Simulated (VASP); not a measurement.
**Single-point calculation of C**

C (P6₃/mmc, 4 atoms in the cell), computed with Kohn-Sham DFT of a periodic cell, PBE, VASP PAW PBE potentials, recommended, no spin polarisation (VASP 6.6.1).

The structure derives from an entry of the Crystallography Open Database.

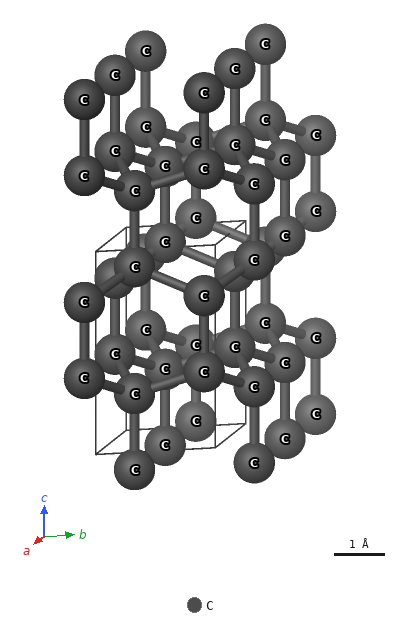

**Figure 1.** The structure (ball-and-stick view of the cell of the calculation, repeated 3 × 2 × 2, seen slightly off an axis).

### Summary

| quantity | value |
| --- | --- |
| outcome | converged |
| space group (tolerance 0.01 Å) | P6₃/mmc (194) |
| electrons treated | 16 |
| free energy | −36.2731 eV |
| Fermi energy | 10.073 eV |
| gap on the k-point mesh | 3.34 eV |
| pressure | 0.63 GPa |
| largest force (length of the vector) | 0.004 eV/Å |
| hardware | 1 thread of Intel Xeon (Sapphire Rapids), 176 GiB of memory available, shared host |
| wall time | 16 s |
| peak memory | 0.13 GiB |

### INCAR
```
PREC     = Accurate       # precision mode
ENCUT    = 520            # plane-wave cutoff, eV
EDIFF    = 1E-6           # SCF threshold, eV
ISMEAR   = 0              # smearing method
SIGMA    = 0.02           # smearing width, eV
LREAL    = F              # projectors in reciprocal space
LASPH    = T              # aspherical terms in the spheres
NELM     = 100            # most SCF steps
ALGO     = Fast           # electronic algorithm
ISIF     = 2              # what is computed and relaxed
LWAVE    = F              # write WAVECAR
LCHARG   = F              # write CHGCAR
GGA      = PE             # functional
NBANDS   = 16             # bands
```

### KPOINTS
```
Automatic mesh
0
Gamma
  12 12 6
```

### POSCAR
```
C
1.0
    2.5115819610      0.0000000000      0.0000000000
   -1.2557909805      2.1750937819      0.0000000000
    0.0000000000      0.0000000000      4.1803236990
C
4
Direct
    0.3333333333      0.6666666667      0.0627308134
    0.6666666667      0.3333333333      0.5627308134
    0.3333333333      0.6666666667      0.4372691866
    0.6666666667      0.3333333333      0.9372691866
```

Launch command:
```bash
cat potpaw_PBE.64/C/POTCAR > POTCAR
mpirun -np 1 vasp_std > vasp.out
```

### OSZICAR
```
N       E                     dE             d eps       ncg     rms          rms(c)
DAV:   1     0.198045983121E+02    0.19805E+02   -0.83738E+03  2448   0.974E+02
DAV:   2    -0.357733072341E+02   -0.55578E+02   -0.51213E+02  3456   0.185E+02
DAV:   3    -0.375307601991E+02   -0.17575E+01   -0.17518E+01  2952   0.277E+01
DAV:   4    -0.375374336596E+02   -0.66735E-02   -0.66717E-02  3096   0.213E+00
DAV:   5    -0.375374681384E+02   -0.34479E-04   -0.34478E-04  2944   0.134E-01    0.778E+00
RMM:   6    -0.365867620090E+02    0.95071E+00   -0.54299E-01  2455   0.463E+00    0.461E+00
RMM:   7    -0.362661378942E+02    0.32062E+00   -0.86783E-01  2780   0.620E+00    0.987E-01
RMM:   8    -0.362726497263E+02   -0.65118E-02   -0.46191E-02  2595   0.179E+00    0.144E-01
RMM:   9    -0.362730744021E+02   -0.42468E-03   -0.73311E-03  2843   0.661E-01    0.829E-02
RMM:  10    -0.362731175105E+02   -0.43108E-04   -0.85034E-04  2681   0.229E-01    0.236E-02
RMM:  11    -0.362731294771E+02   -0.11967E-04   -0.11710E-04  2890   0.849E-02    0.578E-03
RMM:  12    -0.362731314813E+02   -0.20043E-05   -0.15102E-05  2840   0.314E-02    0.894E-03
RMM:  13    -0.362731321684E+02   -0.68709E-06   -0.15076E-06  2153   0.938E-03
   1 F= -.36273132E+02 E0= -.36273132E+02  d E =-.673444E-30
```

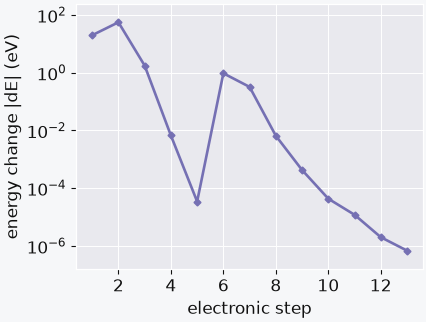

**Figure 2.** Convergence of the self-consistent field: energy change |dE| against the electronic step. It takes 13 electronic steps. The density is held fixed in the first few steps, and dE rises again when its update begins.

### Parts of OUTCAR
```
PREC = Accurate
   ENCUT = 520
   EDIFF = 1E-6
   ISMEAR = 0
   LREAL = F
   LASPH = T
   NELM = 100
   ISIF = 2
   GGA = PE

 ion  position               nearest neighbor table
   1  0.333  0.667  0.063-   4 1.54   4 1.54   4 1.54   3 1.57
   2  0.667  0.333  0.563-   3 1.54   3 1.54   3 1.54   4 1.57
   3  0.333  0.667  0.437-   2 1.54   2 1.54   2 1.54   1 1.57
   4  0.667  0.333  0.937-   1 1.54   1 1.54   1 1.54   2 1.57

  LATTYP: Found a hexagonal cell.
 ALAT       =     2.5115819610
 C/A-ratio  =     1.6644185871

  Lattice vectors:

 A1 = (   2.5115819610,   0.0000000000,   0.0000000000)
 A2 = (  -1.2557909805,   2.1750937819,   0.0000000000)
 A3 = (   0.0000000000,   0.0000000000,   4.1803236990)

Analysis of symmetry for initial positions (statically):
=====================================================================
 Subroutine PRICEL returns:
 Original cell was already a primitive cell.

 Routine SETGRP: Setting up the symmetry group for a
 hexagonal supercell.

 Subroutine GETGRP returns: Found 24 space group operations
 (whereof 12 operations were pure point group operations)
 out of a pool of 24 trial point group operations.

The static configuration has the point symmetry D_3d.
 The point group associated with its full space group is D_6h.

Analysis of symmetry for dynamics (positions and initial velocities):
=====================================================================
 Subroutine PRICEL returns:
 Original cell was already a primitive cell.

 Routine SETGRP: Setting up the symmetry group for a
 hexagonal supercell.

 Subroutine GETGRP returns: Found 24 space group operations
 (whereof 12 operations were pure point group operations)
 out of a pool of 24 trial point group operations.

The dynamic configuration has the point symmetry D_3d.
 The point group associated with its full space group is D_6h.

 Subroutine INISYM returns: Found 24 space group operations
 (whereof 12 operations are pure point group operations),
 and found     1 'primitive' translations

----------------------------------------------------------------------------------------

                                     Primitive cell

  volume of cell :      22.8368

  direct lattice vectors                    reciprocal lattice vectors
     2.511581961  0.000000000  0.000000000     0.398155432  0.229875146  0.000000000
    -1.255790981  2.175093782  0.000000000     0.000000000  0.459750291  0.000000000
     0.000000000  0.000000000  4.180323699     0.000000000  0.000000000  0.239215925

  length of vectors
     2.511581961  2.511581961  4.180323699     0.459750291  0.459750291  0.239215925

  position of ions in fractional coordinates (direct lattice)
     0.333333333  0.666666667  0.062730813
     0.666666667  0.333333333  0.562730813
     0.333333333  0.666666667  0.437269187
     0.666666667  0.333333333  0.937269187

  ion indices of the primitive-cell ions
   primitive index   ion index
                 1           1
                 2           2
                 3           3
                 4           4

----------------------------------------------------------------------------------------

 KPOINTS: Automatic mesh

Automatic generation of k-mesh.
 Grid dimensions read from file:
 generate k-points for:   12   12    6

 Generating k-lattice:

  Cartesian coordinates                     Fractional coordinates (reciprocal lattice)
     0.033179619  0.019156262  0.000000000     0.083333333  0.000000000  0.000000000
     0.000000000  0.038312524  0.000000000     0.000000000  0.083333333  0.000000000
     0.000000000  0.000000000  0.039869321     0.000000000  0.000000000  0.166666667

  Length of vectors
     0.038312524  0.038312524  0.039869321

  Shift w.r.t. Gamma in fractional coordinates (k-lattice)
     0.000000000  0.000000000  0.000000000

 Subroutine IBZKPT returns following result:
 ===========================================

 Found     76 irreducible k-points:

 Following reciprocal coordinates:
            Coordinates               Weight
  0.000000  0.000000  0.000000      1.000000
  0.083333  0.000000  0.000000      6.000000
  0.166667 -0.000000  0.000000      6.000000
  0.250000  0.000000  0.000000      6.000000
  0.333333 -0.000000  0.000000      6.000000
  0.416667  0.000000  0.000000      6.000000
  0.500000  0.000000  0.000000      3.000000
  0.083333  0.083333  0.000000      6.000000
  0.166667  0.083333  0.000000     12.000000
  0.250000  0.083333  0.000000     12.000000
  0.333333  0.083333  0.000000     12.000000
  0.416667  0.083333  0.000000     12.000000
  0.166667  0.166667  0.000000      6.000000
  0.250000  0.166667  0.000000     12.000000
  0.333333  0.166667  0.000000     12.000000
  0.416667  0.166667  0.000000      6.000000
  0.250000  0.250000  0.000000      6.000000
  0.333333  0.250000  0.000000     12.000000
  0.333333  0.333333  0.000000      2.000000
  0.000000  0.000000  0.166667      2.000000
  0.083333  0.000000  0.166667     12.000000
  0.166667 -0.000000  0.166667     12.000000
  0.250000  0.000000  0.166667     12.000000
  0.333333 -0.000000  0.166667     12.000000
 [... further k-points ...]
   k-points           NKPTS =     76   k-points in BZ     NKDIM =     76   number of bands    NBANDS=     16
   number of dos      NEDOS =    301   number of ions     NIONS =      4
   total plane-waves  NPLWV =  12800
   dimension x,y,z NGX =    20 NGY =   20 NGZ =   32
   dimension x,y,z NGXF=    40 NGYF=   40 NGZF=   64
   ions per type =               4
   NGX,Y,Z   is equivalent  to a cutoff of  13.24, 13.24, 12.73 a.u.
   NGXF,Y,Z  is equivalent  to a cutoff of  26.48, 26.48, 25.45 a.u.
 SYSTEM =  unknown system
   PREC   = accura    normal or accurate (medium, high low for compatibility)
   ISTART =      0    job   : 0-new  1-cont  2-samecut
   ICHARG =      2    charge: 1-file 2-atom 10-const
   ISPIN  =      1    spin polarized calculation?
   LNONCOLLINEAR =      F non collinear calculations
   LSORBIT =      F    spin-orbit coupling
   LASPH  =      T    aspherical Exc in radial PAW
   ENCUT  =  520.0 eV  38.22 Ry    6.18 a.u.   4.67  4.67  7.77*2*pi/ulx,y,z
   NELM   =    100;   NELMIN=  2; NELMDL= -5     # of ELM steps
   EDIFF  = 0.1E-05   stopping-criterion for ELM
   LREAL  =      F    real-space projection
   EDIFFG = 0.1E-04   stopping-criterion for IOM
   NSW    =      0    number of steps for IOM
   IBRION =     -1    ionic relax: 0-MD 1-quasi-New 2-CG
   NFREE  =      0    steps in history (QN), initial steepest desc. (CG)
   ISIF   =      2    stress and relaxation
   ISYM   =      2    0-nonsym 1-usesym 2-fastsym
   POTIM  = 0.5000    time-step for ionic-motion
   TEBEG  =    0.0;   TEEND  =   0.0 temperature during run
   PSTRESS=    0.0 pullay stress
   NELECT =      16.0000    total number of electrons
   NUPDOWN=      -1.0000    fix difference up-down
   EMIN   =  10.00;   EMAX   =-10.00  energy-range for DOS
   EFERMI =   0.00;   METHOD = LEGACY
   ISMEAR =     0;   SIGMA  =   0.02  broadening in eV -4-tet -1-fermi 0-gaus
   EFERMI_NEDOS =   21; number of points for ismear=-14 and -15
   IALGO  =     68    algorithm
   IMIX   =      4    mixing-type and parameters
     AMIX     =   0.40;   BMIX     =  1.00
     AMIX_MAG =   1.60;   BMIX_MAG =  1.00
  volume/ion in A,a.u.               =       5.71        38.53
  Fermi-wavevector in a.u.,A,eV,Ry     =   1.454018  2.747695 28.765001  2.114168
  Thomas-Fermi vector in A             =   2.571217
   LORBIT       =      0    0 simple, 1 ext, 2 COOP (PROOUT), +10 PAW based schemes
   GGA     = PE    functional components
   LHFCALC =     F    Hartree Fock is set to
   AEXX    =    0.0000 exact exchange contribution
   IVDW    =     0    specifies the selected vdW correction
   LEPSILON=     F    determine dielectric tensor
   LRPA    =     F    only Hartree local field effects (RPA)
 non-spin polarized calculation
 RMM-DIIS sequential band-by-band and
 Gauss-broadening in eV      SIGMA  =   0.02
  energy-cutoff  :      520.00
  volume of cell :       22.84
 maximum number of plane-waves:       640
 NGX is ok and might be reduce to    20
   NGX =  9   NGY =  9   NGZ = 15

 number of electron      16.0000000 magnetization

 Free energy of the ion-electron system (eV)
  ---------------------------------------------------
  ext. energy  EPLUGINS =         0.00000000
  ---------------------------------------------------
  free energy    TOTEN  =       -36.27313217 eV

  energy without entropy =      -36.27313217  energy(sigma->0) =      -36.27313217

 E-fermi :  10.0725     XC(G=0): -13.2126     alpha+bet :-17.5547

 val. band max:        9.9189898733   @ k =   0.0000   0.0000   0.0000
 cond. band min:      13.2612784074   @ k =   0.3333   0.3333   0.0000
 fundamental gap:      3.3422885341
 Fermi energy:        10.0725083888

 k-point     1 :       0.0000    0.0000    0.0000
  band No.  band energies     occupation
      1     -11.7764      2.00000
      2      -6.2387      2.00000
      3      -3.6886      2.00000
      4       6.8578      2.00000
      5       6.8578      2.00000
      6       9.4482      2.00000
      7       9.9190      2.00000
      8       9.9190      2.00000
      9      14.8821      0.00000
     10      14.8821      0.00000
     11      15.2491      0.00000
     12      17.9717      0.00000
     13      19.4077      0.00000
     14      19.4077      0.00000
     15      23.8356      0.00000
     16      27.5104      0.00000

 k-point     2 :       0.0833    0.0000    0.0000
  band No.  band energies     occupation
      1     -11.6044      2.00000
      2      -6.0835      2.00000
      3      -3.5287      2.00000
      4       6.0025      2.00000
      5       6.5059      2.00000
      6       9.1932      2.00000
      7       9.1943      2.00000
      8       9.6061      2.00000
      9      14.9842      0.00000
     10      15.3376      0.00000
     11      15.5474      0.00000
     12      18.5148      0.00000
     13      19.5530      0.00000
     14      19.9518      0.00000
     15      24.0459      0.00000
     16      27.2918      0.00000

 k-point     3 :       0.1667   -0.0000    0.0000
  band No.  band energies     occupation
      1     -11.0907      2.00000
      2      -5.6198      2.00000
      3      -3.0616      2.00000
      4       4.0022      2.00000
      5       5.7029      2.00000
      6       7.4883      2.00000
      7       8.4902      2.00000
      8       8.8750      2.00000
      9      14.9901      0.00000
     10      16.1576      0.00000
     11      16.3566      0.00000
     12      19.7325      0.00000
     13      19.8270      0.00000
     14      21.3336      0.00000
     15      24.6904      0.00000
     16      25.1199      0.00000

 k-point     4 :       0.2500    0.0000    0.0000
  band No.  band energies     occupation
      1     -10.2424      2.00000
      2      -4.8528      2.00000
      3      -2.3448      2.00000
      4       1.6438      2.00000
      5       4.8324      2.00000
      6       5.4086      2.00000
      7       7.4127      2.00000
      8       8.0641      2.00000
      9      14.8361      0.00000
     10      16.8407      0.00000
     11      17.3318      0.00000
     12      20.0373      0.00000
     13      20.0413      0.00000
     14      23.0815      0.00000
     15      24.6464      0.00000
     16      25.2648      0.00000

 k-point     5 :       0.3333   -0.0000    0.0000
  band No.  band energies     occupation
      1      -9.0774      2.00000
      2      -3.7953      2.00000
      3      -1.8556      2.00000
      4      -0.2616      2.00000
      5       3.2741      2.00000
      6       4.1165      2.00000
      7       6.0785      2.00000
      8       7.3879      2.00000
      9      14.6339      0.00000
     10      17.5261      0.00000
     11      17.9150      0.00000
     12      19.0792      0.00000
     13      20.2206      0.00000
     14      24.3240      0.00000
     15      24.7522      0.00000
     16      26.2228      0.00000

 [... the levels of 18 k-points are left out ...]

 k-point    24 :       0.3333   -0.0000    0.1667
  band No.  band energies     occupation
      1      -8.8956      2.00000
      2      -4.8140      2.00000
      3      -1.1821      2.00000
      4       0.4877      2.00000
      5       2.6763      2.00000
      6       4.2763      2.00000
      7       6.3360      2.00000
      8       7.0672      2.00000
      9      14.6644      0.00000
     10      16.9813      0.00000
     11      18.1578      0.00000
     12      18.4506      0.00000
     13      21.6978      0.00000
     14      22.6865      0.00000
     15      24.3129      0.00000
     16      26.7967      0.00000

 [... further k-points ...]

------------------------ aborting loop because EDIFF is reached ----------------------------------------

  FORCE on cell =-STRESS in cart. coord.  units (eV):
  Direction    XX          YY          ZZ          XY          YZ          ZX
  --------------------------------------------------------------------------------------
  -------------------------------------------------------------------------------------
  Total        0.0945718      0.0945718      0.0801842      0.0000000      0.0000000      0.0000000
  in kB        6.6349407      6.6349407      5.6255381      0.0000000      0.0000000      0.0000000
  external PRESSURE =       6.2984732 kB  Pullay stress =       0.0000000 kB

 VOLUME and BASIS-vectors are now :
 -----------------------------------------------------------------------------
  energy-cutoff  :      520.00
  volume of cell :       22.84
      direct lattice vectors                 reciprocal lattice vectors
     2.511581961  0.000000000  0.000000000     0.398155432  0.229875146  0.000000000
    -1.255790981  2.175093782  0.000000000     0.000000000  0.459750291  0.000000000
     0.000000000  0.000000000  4.180323699     0.000000000  0.000000000  0.239215925

 POSITION                                       TOTAL-FORCE (eV/Angst)
 -----------------------------------------------------------------------------------
     -0.00000      1.45006      0.26224        -0.000000     -0.000000      0.004158
      1.25579      0.72503      2.35240         0.000000      0.000000      0.004158
     -0.00000      1.45006      1.82793        -0.000000      0.000000     -0.004158
      1.25579      0.72503      3.91809         0.000000      0.000000     -0.004158
 -----------------------------------------------------------------------------------
    total drift:                               -0.000000      0.000000      0.000000

  FREE ENERGIE OF THE ION-ELECTRON SYSTEM (eV)
  ---------------------------------------------------
  free  energy   TOTEN  =       -36.2731321684 eV

  energy  without entropy=      -36.2731321684  energy(sigma->0) =      -36.27313217
```

### CONTCAR
```
C
   1.00000000000000
     2.5115819610000001    0.0000000000000000    0.0000000000000000
    -1.2557909805000000    2.1750937818999998    0.0000000000000000
     0.0000000000000000    0.0000000000000000    4.1803236989999997
  C
     4
Direct
     0.3333333332999970    0.6666666667000030    0.0627308134000018
     0.6666666667000030    0.3333333332999970    0.5627308134000018
     0.3333333332999970    0.6666666667000030    0.4372691865999982
     0.6666666667000030    0.3333333332999970    0.9372691865999982

  0.00000000E+00  0.00000000E+00  0.00000000E+00
  0.00000000E+00  0.00000000E+00  0.00000000E+00
  0.00000000E+00  0.00000000E+00  0.00000000E+00
  0.00000000E+00  0.00000000E+00  0.00000000E+00
```
